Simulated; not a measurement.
# P: zone-centre modes as displacements

P in the orthorhombic space group Cmce, a = 3.306 Å, b = 10.160 Å and c = 4.121 Å. Drawn are three of the zone-centre modes. The arrows give direction and relative size of each atom's displacement. Modes computed with LDA by linear response (a plane-wave cutoff of 653 eV and 12 × 12 × 8 k-points).

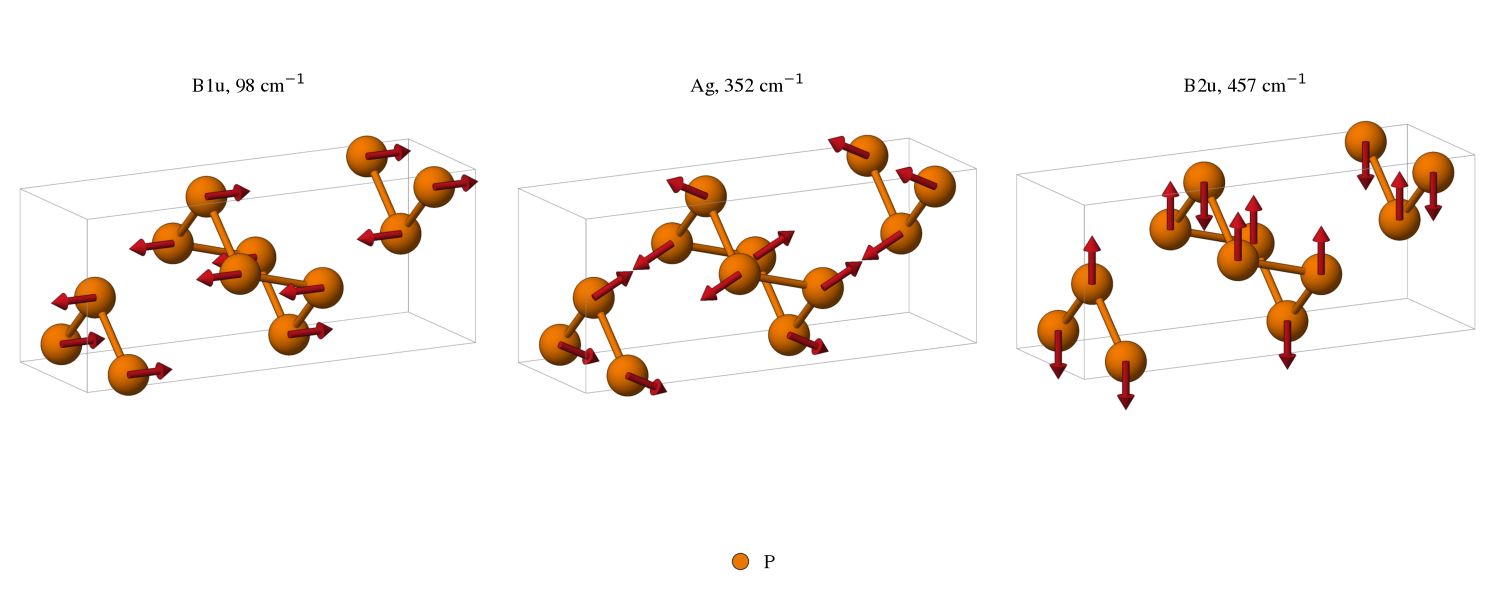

The B1u mode at 98 cm⁻¹. The Ag mode at 352 cm⁻¹. The B2u mode at 457 cm⁻¹.

Cost of the run (DFPT phonons, LDA, P, 4 atoms, k-mesh 12×12×8, cutoff 653.1 eV): 21 s of wall time on 8 threads of Arm Neoverse V2, shared host.
